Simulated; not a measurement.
# Which way do the moments of MnAu4 point?

Spin–orbit coupling ties the moments of MnAu4 to the lattice. Along which direction, and how strongly?

Program: an electronic-structure code. Level of theory: LDA; plane-wave spin-polarised DFT, collinear, default PAW files, self-consistent single point. Results are calculated unless marked as measured.

### Step 1. The structure

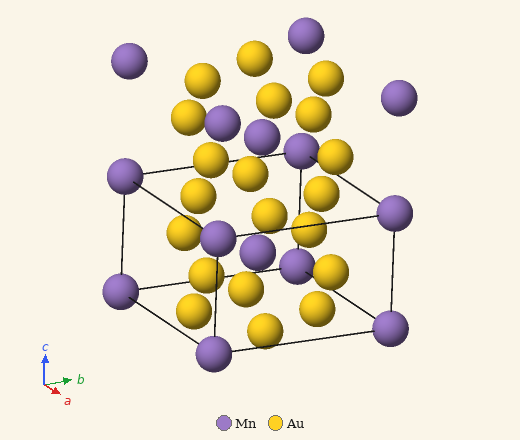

The cell as given, slightly off an axis (manganese light purple, gold yellow). 1×1×2 cells are drawn. This picture shows the conventional cell, with its axes. Some periodic images of atoms are drawn too.

As a file:

```cif
data_structure
_symmetry_space_group_name_H-M 'I4/m'
_symmetry_Int_Tables_number 87
_cell_length_a 6.5306
_cell_length_b 6.5306
_cell_length_c 4.0021
_cell_angle_alpha 90.000
_cell_angle_beta 90.000
_cell_angle_gamma 90.000
_cell_volume 170.68
loop_
_atom_site_label
_atom_site_type_symbol
_atom_site_symmetry_multiplicity
_atom_site_Wyckoff_symbol
_atom_site_fract_x
_atom_site_fract_y
_atom_site_fract_z
_atom_site_occupancy
Mn1 Mn 2 a 0.00000 0.00000 0.00000 1
Au1 Au 8 h 0.79539 0.39846 0.00000 1
```

### Step 2. The magnetic state

The anisotropy is taken about the ferromagnetic state from the start «ferro +», the lowest with moments of 3 typed orders that finished (1 did not); other orders were not tried. Wavevectors q are in fractions of the reciprocal vectors of the smallest cell of the crystal, not of the conventional one.

Input file input.yaml:

```yaml
crystal:
  lattice:
    - [-3.2652766479, 3.2652766479, 2.0010586799]
    - [3.2652766479, -3.2652766479, 2.0010586799]
    - [3.2652766479, 3.2652766479, -2.0010586799]
  atoms:
    - { symbol: Mn, position: [0.0, 0.0, 0.0], spin: 3.5 }
    - { symbol: Au, position: [0.60154496, 0.79538826, 0.39693323] }
    - { symbol: Au, position: [0.79538826, 0.39845504, 0.1938433] }
    - { symbol: Au, position: [0.20461174, 0.60154496, 0.8061567] }
    - { symbol: Au, position: [0.39845504, 0.20461174, 0.60306677] }
magnetization:
  spin_polarized: true
kpoints:
  mp_grid: { grid: [14, 14, 14] }
hamiltonian:
  xc: lda
scf:
  occupations: { method: fermi_dirac, width: 0.1 }
  lower_state_search: "off"
checkpoint:
  write: ground.run
  compress: false
  write_wavefunctions: false
  write_every: 100000
```

Run with:

```console
> dft run input.yaml --threads 4 --pin off --max-ram 8192MiB --backend cpu --events-out ev --progress --plain --runs-dir out
```

Numbers of over 12 decimals in the logs are rounded to 6 here.

Log:

```text
Engine: dft, aarch64-unknown-linux-gnu
Pseudopotentials: kind: paw
Pseudopotential: Mn, paw, valence charge 15, recommended cutoff 420 eV (normal), Mn.paw
Pseudopotential: Au, paw, valence charge 19, recommended cutoff 420 eV (normal), Au.paw
Functional definition: SPW92
  exchange = slater_x
  correlation = pw_c
Crystal: 5 atoms, lattice volume = 85.341 Å³
Basis set: ecut = 420 eV, 1671 PW (Γ)
Bands: 57, of which v1, the nominal top of the filled ones, is band 46 counted from 1 (45 counted from 0)
Symmetry: 8 space group operations
Space group: I4/m (ITA 87), of the structure as read, at distance tolerance 4.4e-5 Å
Magnetic group: BNS 87.75 (UNI 735), of the structure as read, at distance tolerance 4.4e-5 Å
k-points: 376 of 2744
Non-local potential: Mn, projectors of the file, l = 0: 3, l = 1: 2, l = 2: 3, l = 3: 1
Non-local potential: Au, projectors of the file, l = 0: 3, l = 1: 2, l = 2: 2, l = 3: 1
PAW form: soft (Blöchl's): semilocal exchange-correlation on the pseudo side does not see the compensation charge
PAW frozen core: Mn, regenerated for the run's functional, and the local potential with it (the file was generated under x = pbe(κ = 0.804, μ = 0.219515), c = pbe(β = 0.066725))
PAW frozen core: Au, regenerated for the run's functional, and the local potential with it (the file was generated under x = pbe(κ = 0.804, μ = 0.219515), c = pbe(β = 0.066725))
PAW one-centre angular grid: Mn, 590 points (default); XC on 64 Gauss nodes
PAW one-centre angular grid: Au, 590 points (default); XC on 64 Gauss nodes
Initial density: superposition of atomic densities (chi_scale 0.1, normalization cell, long waves kept (reshape's long-wave potential 0.01 eV rms))
Starting moments: Σ|m| = 3.5 μB on 1 of 5 sites
Initial wavefunctions: pseudopotential atomic-orbital guess
Functional: x = slater, c = lda
SCF iter   1: F=—  HF=-55329.177161 eV  |F-HF|=—  |Δ(HF+E_count)|=         —  Δρ=3.55e-1 (↑1.45e-1 ↓3.55e-1)  dr2=2.94e2  dr2_m=1.15e1  M=0.162 μB ∫|m|=0.289 μB  β_m=0.30  ethr=3.10e-3  ⟨swp⟩=5.6  Hψ=135352  notcnv=0  defer=524
preconditioner: auto → Kerker (q_TF=auto, 2.758 Å⁻¹)  [metal: Δε(μ)=0.001 eV  Ē_g=9.011 eV  σ=0.100 eV  W_gap=0.00  n_scr=36 (ndim 8)  ℏωp=28.7 eV  f_vac=0.000  D(μ)=6.26/eV (n_scr^D=62)]
spin=Collinear: Kerker preconditioning applied to the charge; magnetization (m = ρ↑ − ρ↓) channel mixes plain (no charge-response kernel on spin).
SCF iter   2: F=—  HF=-55305.816333 eV  |F-HF|=—  |Δ(HF+E_count)|=    2.34e1  Δρ=1.28e-1 (↑1.28e-1 ↓8.75e-2)  dr2=2.73e1  dr2_m=3.71e-1  M=3.360 μB ∫|m|=3.463 μB  β_m=0.30  ethr=3.10e-3  ⟨swp⟩=4.0  Hψ=102822  notcnv=0  defer=1959
SCF iter   3: F=—  HF=-55301.735426 eV  |F-HF|=—  |Δ(HF+E_count)|=    4.08e0  Δρ=4.18e-2 (↑2.52e-2 ↓4.18e-2)  dr2=3.66e0  dr2_m=2.12e-1  M=3.705 μB ∫|m|=3.896 μB  β_m=0.30  ethr=3.10e-3  ⟨swp⟩=3.7  Hψ=94911  notcnv=0  defer=1764
SCF iter   4: F=—  HF=-55300.992877 eV  |F-HF|=—  |Δ(HF+E_count)|=   7.43e-1  Δρ=3.84e-2 (↑3.84e-2 ↓9.89e-3)  dr2=2.35e0  dr2_m=3.18e-1  M=3.685 μB ∫|m|=3.897 μB  β_m=0.30  ethr=3.10e-3  ⟨swp⟩=2.4  Hψ=78404  notcnv=0  defer=1819
SCF iter   5: F=—  HF=-55301.086754 eV  |F-HF|=—  |Δ(HF+E_count)|=   9.39e-2  Δρ=4.50e-2 (↑1.40e-2 ↓4.50e-2)  dr2=2.70e0  dr2_m=2.51e-1  M=3.947 μB ∫|m|=4.152 μB  β_m=0.30  ethr=2.58e-3  ⟨swp⟩=3.1  Hψ=73567  notcnv=0  defer=1819
SCF iter   6: F=—  HF=-55300.856031 eV  |F-HF|=—  |Δ(HF+E_count)|=   2.31e-1  Δρ=2.68e-2 (↑1.26e-2 ↓2.68e-2)  dr2=3.40e-1  dr2_m=2.89e-1  M=4.006 μB ∫|m|=4.238 μB  β_m=0.30  ethr=2.58e-3  ⟨swp⟩=2.0  Hψ=57846  notcnv=0  defer=1807
SCF iter   7: F=—  HF=-55300.838123 eV  |F-HF|=—  |Δ(HF+E_count)|=   1.79e-2  Δρ=1.64e-2 (↑1.64e-2 ↓1.26e-2)  dr2=2.12e-2  dr2_m=1.63e-1  M=3.981 μB ∫|m|=4.230 μB  β_m=0.30  ethr=3.74e-4  ⟨swp⟩=2.1  Hψ=49582  notcnv=0  defer=1807
Mixer restart at iter 7: flushing history
spin-set hold released at iteration 7 (the charge has settled, or the pull on large starting moments outlasts its swing): the magnetisation degrees of freedom join the quasi-Newton model from the next iteration; the mixer history was flushed
SCF iter   8: F=—  HF=-55300.849718 eV  |F-HF|=—  |Δ(HF+E_count)|=   1.16e-2  Δρ=1.14e-2 (↑1.11e-2 ↓1.14e-2)  dr2=2.68e-3  dr2_m=9.82e-2  M=4.011 μB ∫|m|=4.267 μB  β_m=0.65  ethr=2.33e-5  ⟨swp⟩=2.0  Hψ=59504  notcnv=0  defer=1802
SCF iter   9: F=—  HF=-55300.885086 eV  |F-HF|=—  |Δ(HF+E_count)|=   3.54e-2  Δρ=8.55e-3 (↑8.55e-3 ↓3.72e-3)  dr2=1.16e-1  dr2_m=4.93e-3  M=4.035 μB ∫|m|=4.313 μB  β_m=0.52  ethr=2.95e-6  ⟨swp⟩=2.5  Hψ=81991  notcnv=0  defer=1802
SCF iter  10: F=—  HF=-55300.869965 eV  |F-HF|=—  |Δ(HF+E_count)|=   1.51e-2  Δρ=3.59e-4 (↑2.76e-4 ↓3.59e-4)  dr2=3.74e-4  dr2_m=2.53e-5  M=4.075 μB ∫|m|=4.356 μB  β_m=0.65  ethr=2.95e-6  ⟨swp⟩=2.1  Hψ=83942  notcnv=0  defer=1803
SCF iter  11: F=—  HF=-55300.869909 eV  |F-HF|=—  |Δ(HF+E_count)|=   5.53e-5  Δρ=1.24e-4 (↑1.15e-4 ↓1.24e-4)  dr2=9.51e-5  dr2_m=1.06e-6  M=4.074 μB ∫|m|=4.354 μB  β_m=0.82  ethr=4.11e-7  ⟨swp⟩=2.0  Hψ=67440  notcnv=0  defer=1803
SCF iter  12: F=—  HF=-55300.869890 eV  |F-HF|=—  |Δ(HF+E_count)|=   1.95e-5  Δρ=4.18e-5 (↑4.05e-5 ↓4.18e-5)  dr2=1.26e-5  dr2_m=3.43e-8  M=4.073 μB ∫|m|=4.354 μB  β_m=0.89  ethr=1.04e-7  ⟨swp⟩=1.0  Hψ=41293  notcnv=0  defer=1803
SCF iter  13: F=—  HF=-55300.869888 eV  |F-HF|=—  |Δ(HF+E_count)|=   2.22e-6  Δρ=1.01e-5 (↑6.39e-6 ↓1.01e-5)  dr2=1.55e-7  dr2_m=1.97e-8  M=4.073 μB ∫|m|=4.353 μB  β_m=0.94  ethr=1.38e-8  ⟨swp⟩=1.5  Hψ=43558  notcnv=0  defer=1803
SCF iter  14: F=—  HF=-55300.869888 eV  |F-HF|=—  |Δ(HF+E_count)|=   4.50e-8  Δρ=8.24e-6 (↑8.24e-6 ↓6.63e-6)  dr2=2.09e-7  dr2_m=1.23e-9  M=4.073 μB ∫|m|=4.353 μB  β_m=0.94  ethr=1.10e-10  ⟨swp⟩=9.5  Hψ=138342  notcnv=0
SCF iter  15: F=-55300.869888 eV  HF=-55300.869888 eV  |F-HF|=9.42e-9  |Δ(HF+E_count)|=   2.60e-8  Δρ=2.04e-6 (↑2.04e-6 ↓1.69e-6)  dr2=1.17e-8  dr2_m=6.61e-11  M=4.073 μB ∫|m|=4.353 μB  ethr=1.10e-10  ⟨swp⟩=1.0  Hψ=107574  notcnv=0
SCF 1 converged in 15 iterations: F = -55300.869888 eV  dr2 = 1.17e-8
[...]
SCF converged after 15 iterations
Magnetization: 4.0730 μB (47.5365 up, 43.4635 down)
Absolute magnetization: 4.3578 μB (∫|ρ↑−ρ↓|, with the PAW one-centre terms)
Spin contamination: 0.2621 ħ² per cell (⟨S²⟩ above its minimum at these occupations)
Per-site moments (μB) at R_I (Å): [(3.913319, 1.178713), (0.027848, 1.175107), (0.027848, 1.175107), (0.027848, 1.175107), (0.027848, 1.175107)]
Free energy (F): -55300.869888 eV
Harris-Foulkes:  -55300.869888 eV  (|F-HF|=9.42e-9)
Internal energy: -55300.816210 eV  (E = F + TS)
E sigma→0 (E₀):  -55300.843049 eV
Entropy (-TS):   -0.053678 eV (-10.736 meV/atom)
Fermi energy:    18.625410 eV
--- Per-component energies (eV) ---
  E_band       = -1170.783343
  E_kinetic    = 2716.889216
  E_local      = -8972.905248  (includes V_loc(G=0)·N_el)
  E_nonlocal   = 575.796503
  E_hartree    = 3761.668854
  E_xc         = -1017.021385
  E_vxc        = -1241.797179  (∫ρ·V_xc dr)
  E_paw        = -38939.193785  (= ΣΔE_a)
  E_vpaw       = -1772.113345  (= ΣTr[D̂ρ^β])
  E_aug_tail   = 0.005259  (compensation charges beyond the density's cutoff)
  E_ewald      = -13428.530447
  E_core_change = 2.474824  (= ΣΔE_core)
  E_smearing   = -0.053678  (= −TS)
  E_closure    = -0.000000  (closes the sum)
  Σ components = -55300.869888   (vs F -55300.869888, Δ=0.00e0)
```

It took 76 s on 4 threads of Arm Neoverse V1, shared host; peak memory 2.1 GiB; 4.8 min of CPU time.

Reading the cycles: dr2 is the Hartree energy of the density residual (eV), the measure of convergence; HF is the Harris–Foulkes estimate of the energy, which meets the free energy F at convergence.

Site moment by atom:

```tsv
atom	site moment (μB)
Mn1	3.91
Au2	0.03
Au3	0.03
Au4	0.03
Au5	0.03
```

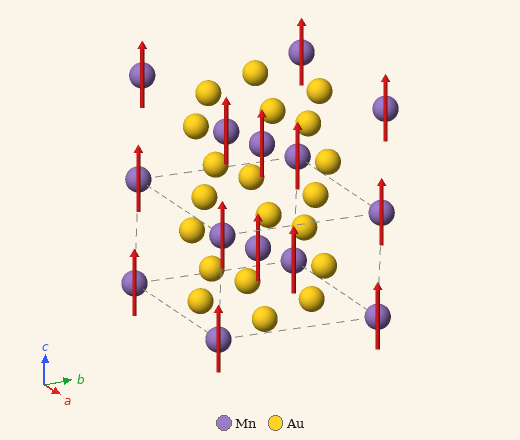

Site moment as arrows, the longest 3.91 μB. Up and down stand for the sign. Arrows give size and sign along the axis of quantisation, drawn up and down the page. 1×1×2 conventional cells are drawn. Some periodic images of atoms are drawn too.

### Step 3. Anisotropy on a 16×16×16 mesh

Without spin–orbit coupling the computed energy does not depend on the moments' direction. This run adds it in second variation and turns the moments along several directions.

input.yaml, the sections that differ from step 2:

```yaml
crystal:
  lattice:
    - [-3.2652766479, 3.2652766479, 2.0010586799]
    - [3.2652766479, -3.2652766479, 2.0010586799]
    - [3.2652766479, 3.2652766479, -2.0010586799]
  atoms:
    - { symbol: Mn, position: [0.0, 0.0, 0.0], spin: 3.9 }
    - { symbol: Au, position: [0.60154496, 0.79538826, 0.39693323] }
    - { symbol: Au, position: [0.79538826, 0.39845504, 0.1938433] }
    - { symbol: Au, position: [0.20461174, 0.60154496, 0.8061567] }
    - { symbol: Au, position: [0.39845504, 0.20461174, 0.60306677] }
output:
  eigenstates:
    nscf_kmesh: { grid: [16, 16, 16] }
    top_band: c92
    magnetocrystalline_anisotropy: {}
checkpoint:
  read: ground.run
# magnetization, kpoints, hamiltonian, scf: as in step 2
```

Log:

```text
Warning: checkpoint.read: spin seed differs: saved …, current …; the loaded state replaces the seed-built initial guess (but the starting_ns of a DFT+U solve that opens without the state's occupation matrices), so the run may converge into the producing seed's basin, or, where the symmetry group that follows from this deck's starting moments and starting_ns does not hold the saved magnetisation, lose that magnetisation at its first build. Where atoms have moved since the state was saved, this difference can also decide whether moments are moved with them. A self-consistent run of this deck without the state starts from its starting moments and, under a DFT+U term, its starting_ns
[...]
Crystal: 5 atoms, lattice volume = 85.341 Å³
Basis set: ecut = 420 eV, 1671 PW (Γ)
Bands: 57, of which v1, the nominal top of the filled ones, is band 46 counted from 1 (45 counted from 0)
[... 1 set-up line left out ...]
[...]
k-points: 376 of 2744
[...]
Stability of the state it starts from, as read at its close in the collinear treatment: not read negative (Ritz values of 1 − χ₀K, real part plus size of imaginary part, from 0.76 to 0.77, by its mixing steps under the symmetry group of the SCF that read it); its run was given moments
Starting moments: Σ|m| = 3.9 μB on 1 of 5 sites; this step starts from the density that it was given
[...]
iter 1 solved again at ethr=5.63e-9 eV; its pass at ethr=3.10e-3 eV (dr2=5.13e-6 eV) is discarded
[...]
SCF iter   2: F=-55300.869888 eV  HF=-55300.869888 eV  |F-HF|=5.75e-10  |Δ(HF+E_count)|=   5.77e-9  Δρ=5.42e-7 (↑5.42e-7 ↓4.37e-7)  dr2=1.08e-9  dr2_m=1.12e-11  M=4.073 μB ∫|m|=4.353 μB  ethr=1.33e-11  ⟨swp⟩=6.5  Hψ=140927  notcnv=0
SCF 1 converged in 2 iterations: F = -55300.869888 eV  dr2 = 1.08e-9
[...]
NSCF: frozen V_eff on 554 k-points
Magnetocrystalline anisotropy: 0 of 554 k-points coupled
Magnetocrystalline anisotropy: 57 of 554 k-points coupled
[...]
Magnetocrystalline anisotropy: 554 of 554 k-points coupled
SCF converged after 2 iterations
Magnetization: 4.0730 μB (47.5365 up, 43.4635 down)
Absolute magnetization: 4.3578 μB (∫|ρ↑−ρ↓|, with the PAW one-centre terms)
[...]
Per-site moments (μB) at R_I (Å): [(3.913314, 1.178713), (0.027848, 1.175107), (0.027848, 1.175107), (0.027848, 1.175107), (0.027848, 1.175107)]
Free energy (F): -55300.869888 eV
[...]
Internal energy: -55300.816210 eV  (E = F + TS)
E sigma→0 (E₀):  -55300.843049 eV
Entropy (-TS):   -0.053678 eV (-10.736 meV/atom)
Fermi energy:    18.625397 eV
[...]
--- Band table (eV; the first three rows and the last of 752) ---
  k-point 0 ↑: bands = [... 42 lower, 16.5089, 16.5425, 17.0246, 17.0246, 19.7381, 20.2621, 20.2621, 21.0059, ... 7 higher]
  k-point 1 ↑: bands = [... 42 lower, 16.5077, 16.5141, 17.0413, 17.0723, 19.2383, 20.2313, 20.3263, 21.5533, ... 7 higher]
  k-point 2 ↑: bands = [... 42 lower, 16.4474, 16.5454, 17.0812, 17.1556, 18.5156, 20.1567, 20.3990, 22.5082, ... 7 higher]
  k-point 375 ↓: bands = [... 42 lower, 16.8988, 16.8988, 19.9719, 19.9927, 19.9927, 20.0784, 20.0914, 20.2149, ... 7 higher]
```

The job ended after 5.9 min (4 threads; peak memory 3.1 GiB).

Numbers from this step:

```yaml
free_energy: -55300.8699 eV
magnetization: 4.073 μB
symmetry_operations: 8
final_state: ferromagnetic
kernel_scale: 1.004
goldstone_residual: 0.004778
uniaxial_constants_k1_k2: 0.1069, 0.001628 meV
k1_k2_by_tetrahedra: 0.1488, -0.006412 meV
```

Force theorem, second variation; meV a cell from the first direction. Anisotropy, by row:

```tsv
x	y	z	energy (meV)	energy tetrahedra (meV)	beyond first order (meV)	spread (meV)	spread tetrahedra (meV)	on atom Mn1 (meV)	on atom Au2 (meV)	on atom Au3 (meV)	on atom Au4 (meV)	on atom Au5 (meV)
0	0	1	0	0	3.25e-4	0	0	0	0	0	0	0
-0.7071	0.7071	0	0.109	0.1452	4.39e-4	0.161	0.301	-0.07308	-0.07581	0.1633	0.1633	-0.07581
-0.9659	0.2588	0	0.1086	0.1408	4.52e-4	0.1634	0.267	-0.07252	-0.1161	0.2028	0.2028	-0.1161
-0.9659	-0.2588	0	0.1079	0.1409	4.69e-4	0.1489	0.2768	-0.07249	0.00315	0.08297	0.08297	0.00315
-0.5	0.5	0.7071	0.05398	0.0735	4.44e-4	0.1248	0.2495	-0.03697	-0.03803	0.08145	0.08145	-0.03803
0.5	-0.5	0.7071	0.05398	0.0735	4.44e-4	0.1245	0.2495	-0.03697	-0.03803	0.08145	0.08145	-0.03803
```

Energies count from the first direction. The columns «spread» are the scatter between sub-meshes. A cell here is the cell of the run, with 5 atoms. «Beyond first order» is the run's estimate of what its approximation leaves out. The last columns give the parts found on single atoms, which need not add up to the whole.

The directions spread over 0.109 meV a cell, the easiest of those tried, (0.00, 0.00, 1.00), lying 0° from the conventional c axis. The largest of the run's measures of uncertainty (scatter between sub-meshes where computed, gap between the sums, terms beyond first order) is 0.301 meV.

### Step 4. Anisotropy on a 22×22×22 mesh

Differences of this size are sensitive to the sampling, so the pass is repeated on another mesh.

Edit input.yaml of step 3 so:

```diff
@@ -22,3 +22,3 @@
   eigenstates:
-    nscf_kmesh: { grid: [16, 16, 16] }
+    nscf_kmesh: { grid: [22, 22, 22] }
     top_band: c92
```

Log:

```text
[...]
Crystal: 5 atoms, lattice volume = 85.341 Å³
Basis set: ecut = 420 eV, 1671 PW (Γ)
Bands: 57, of which v1, the nominal top of the filled ones, is band 46 counted from 1 (45 counted from 0)
[... 1 set-up line left out ...]
[...]
k-points: 376 of 2744
[...]
SCF iter   2: F=-55300.869888 eV  HF=-55300.869888 eV  |F-HF|=5.75e-10  |Δ(HF+E_count)|=   5.77e-9  Δρ=5.42e-7 (↑5.42e-7 ↓4.37e-7)  dr2=1.08e-9  dr2_m=1.12e-11  M=4.073 μB ∫|m|=4.353 μB  ethr=1.33e-11  ⟨swp⟩=6.5  Hψ=140927  notcnv=0
SCF 1 converged in 2 iterations: F = -55300.869888 eV  dr2 = 1.08e-9
[...]
Magnetocrystalline anisotropy: 0 of 1404 k-points coupled
Magnetocrystalline anisotropy: 116 of 1404 k-points coupled
[...]
Magnetocrystalline anisotropy: 1404 of 1404 k-points coupled
SCF converged after 2 iterations
Magnetization: 4.0730 μB (47.5365 up, 43.4635 down)
Absolute magnetization: 4.3578 μB (∫|ρ↑−ρ↓|, with the PAW one-centre terms)
[...]
Per-site moments (μB) at R_I (Å): [(3.913314, 1.178713), (0.027848, 1.175107), (0.027848, 1.175107), (0.027848, 1.175107), (0.027848, 1.175107)]
Free energy (F): -55300.869888 eV
[...]
Internal energy: -55300.816210 eV  (E = F + TS)
E sigma→0 (E₀):  -55300.843049 eV
Entropy (-TS):   -0.053678 eV (-10.736 meV/atom)
Fermi energy:    18.625397 eV
[...]
--- Band table (eV; the first three rows and the last of 752) ---
  k-point 0 ↑: bands = [... 42 lower, 16.5089, 16.5425, 17.0246, 17.0246, 19.7381, 20.2621, 20.2621, 21.0059, ... 7 higher]
  k-point 1 ↑: bands = [... 42 lower, 16.5077, 16.5141, 17.0413, 17.0723, 19.2383, 20.2313, 20.3263, 21.5533, ... 7 higher]
  k-point 2 ↑: bands = [... 42 lower, 16.4474, 16.5454, 17.0812, 17.1556, 18.5156, 20.1567, 20.3990, 22.5082, ... 7 higher]
  k-point 375 ↓: bands = [... 42 lower, 16.8988, 16.8988, 19.9719, 19.9927, 19.9927, 20.0784, 20.0914, 20.2149, ... 7 higher]
```

The job ended after 19 min (4 threads; peak memory 5.3 GiB).

This step gave:

```yaml
free_energy: -55300.8699 eV
magnetization: 4.073 μB
symmetry_operations: 8
final_state: ferromagnetic
kernel_scale: 1.004
goldstone_residual: 0.004801
uniaxial_constants_k1_k2: 0.1011, -9.31e-4 meV
k1_k2_by_tetrahedra: 0.1355, 5.09e-4 meV
```

Force theorem, second variation; meV a cell from the first direction. Anisotropy, by row:

```tsv
x	y	z	energy (meV)	energy tetrahedra (meV)	beyond first order (meV)	spread (meV)	spread tetrahedra (meV)	on atom Mn1 (meV)	on atom Au2 (meV)	on atom Au3 (meV)	on atom Au4 (meV)	on atom Au5 (meV)
0	0	1	0	0	3.25e-4	0	0	0	0	0	0	0
-0.7071	0.7071	0	0.1008	0.1377	4.42e-4	0.07155	0.176	-0.07297	-0.07766	0.1615	0.1615	-0.07766
-0.9659	0.2588	0	0.1002	0.1353	4.53e-4	0.07064	0.1675	-0.07247	-0.1183	0.2012	0.2012	-0.1183
-0.9659	-0.2588	0	0.09946	0.135	4.69e-4	0.07088	0.1608	-0.07246	9.33e-4	0.08129	0.08129	9.33e-4
-0.5	0.5	0.7071	0.05048	0.06831	4.45e-4	0.03957	0.1168	-0.03687	-0.03859	0.08073	0.08073	-0.03859
0.5	-0.5	0.7071	0.05048	0.06831	4.45e-4	0.04132	0.1168	-0.03687	-0.03859	0.08073	0.08073	-0.03859
```

The directions spread over 0.101 meV a cell, the easiest of those tried, (0.00, 0.00, 1.00), lying 0° from the conventional c axis. The largest of the run's measures of uncertainty (scatter between sub-meshes where computed, gap between the sums, terms beyond first order) is 0.176 meV.

### Step 5. Convergence

```tsv
mesh	range of energies (meV a cell)	easiest, from c (°)	time
16×16×16	0.109	0	5.9 min
22×22×22	0.101	0	19 min
```

### Step 6. What came out

| Quantity | Value |
| --- | --- |
| easiest direction tried | (0.00, 0.00, 1.00) |
| angle of the lowest from c | 0° |
| spread of the directions' energies | 0.101 meV a cell |

In words: On the finest mesh the easiest of the directions tried lies 0° from the c axis, and turning to the hardest one tried costs 0.101 meV a cell of 5 atoms; the run's largest measure of uncertainty is 0.176 meV. Between the last two meshes the direction of the smeared sum stays and the size goes from 0.109 to 0.101 meV. Both sums on all meshes give this direction, though the scatter between sub-meshes is large.

What this leaves open: The anisotropy comes from the force theorem. The anisotropy from dipole–dipole forces, which matters for large moments, is not included. The cell is a computed entry of a database, at its computed volume; whether it is the phase that this substance takes at low temperature was not checked, so the results belong to this structure alone. The program's own search for lower states was off in the run that this rests on.

[Logs and program files are shortened in this print: banners, set-up blocks, solver, clock and traceback lines can be left out without a mark of their own.]

[Logs are printed without paths, hosts, clocks, repeated set-up lines and the standing remarks that a program may print on its own settings, such as how far it seeks lower states.]

[Hosts, paths, dates, database ids (printed as entryN), source tags and the programs' standing remarks are cut or masked in the printed files.]

[Where a cell is said to come from a database of computed structures, the database is the Materials Project.]
